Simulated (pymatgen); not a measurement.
# X-ray and neutron powder patterns of Sr₂TiMnO₆

Sr₂TiMnO₆ (space group Pmmm, No. 47), a = 3.903 Å, b = 3.933 Å and c = 7.780 Å (computed by DFT). The two patterns below are simulations from the same structure, for Fe Kα radiation (1.9373 Å) and neutrons of 2.41 Å (without magnetic scattering). The axis d doesn’t depend on the wavelength, so lines of the same planes stand at the same place.

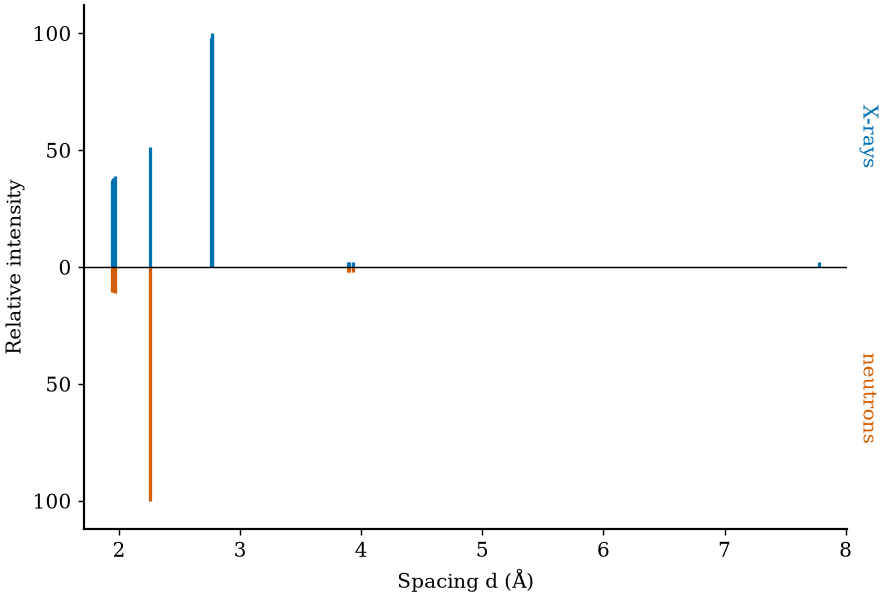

In the range that both cover, (110) (d = 2.770 Å) is the strongest line with X-rays and (112) (d = 2.256 Å) with neutrons. (112) goes from 51 % with X-rays to 100 % with neutrons. (020) goes from 39 % with X-rays to 11 % with neutrons. X-rays scatter from electrons, so Sr with 38 of them outweighs O with 8, and the atoms' scattering falls off towards small d. Neutrons scatter from nuclei, without such a fall-off, and with scattering lengths that have nothing to do with the number of electrons: 7.0 fm for Sr, −3.7 fm for Mn, −3.4 fm for Ti and 5.8 fm for O. The negative sign of Mn and Ti means a phase opposite to that of the other nuclei. The X-ray pattern was computed with the atoms at rest, the neutron pattern with B factors of 0.4 to 0.8 Å². Both patterns are scaled to their strongest line in the range shown; lines under about 2 % are missing. Whether Sr₂TiMnO₆ takes this structure at room conditions isn't tested here.

What the underlying runs cost (pymatgen, Sr2TiMnO6), all on 1 thread of Arm Neoverse V1, shared host:

| run | wall time |
| --- | --- |
| X-ray powder pattern | 1.6 s |
| neutron powder pattern | 1.6 s |
